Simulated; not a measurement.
# Which axis? Three views of TiS₂

TiS₂ in the trigonal space group P3̄m1; a = 3.351 Å and c = 5.643 Å. This is the relaxed structure, by PBEsol.

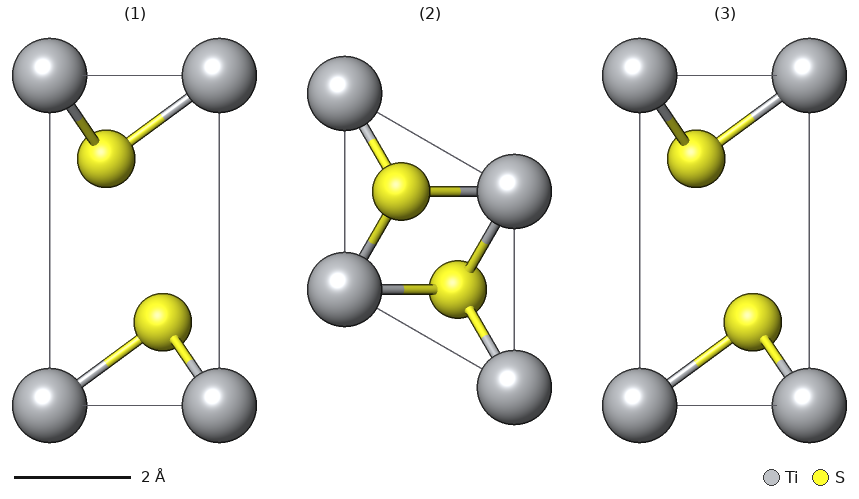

## Read from the plot

1. Which panel looks down c?

## Answers

1. Panel (2). Down c the outline of a hexagonal cell is a rhombus with angles of 60° and 120°, 3.35 Å on a side. The other two show rectangles of 2.90 by 5.64 Å, since a and b make an angle of 120° and so one of them is seen foreshortened.

Atoms that lie behind one another merge in such a view: the 10 balls drawn show at 6 places down a, 6 places down b and 6 places down c.

Cost of the run (cell relaxation, PBEsol, TiS2, 3 atoms, k-mesh 15×15×8, cutoff 420 eV): 13 s of wall time on 4 threads of AMD EPYC 7R43 (Zen 3), shared host.
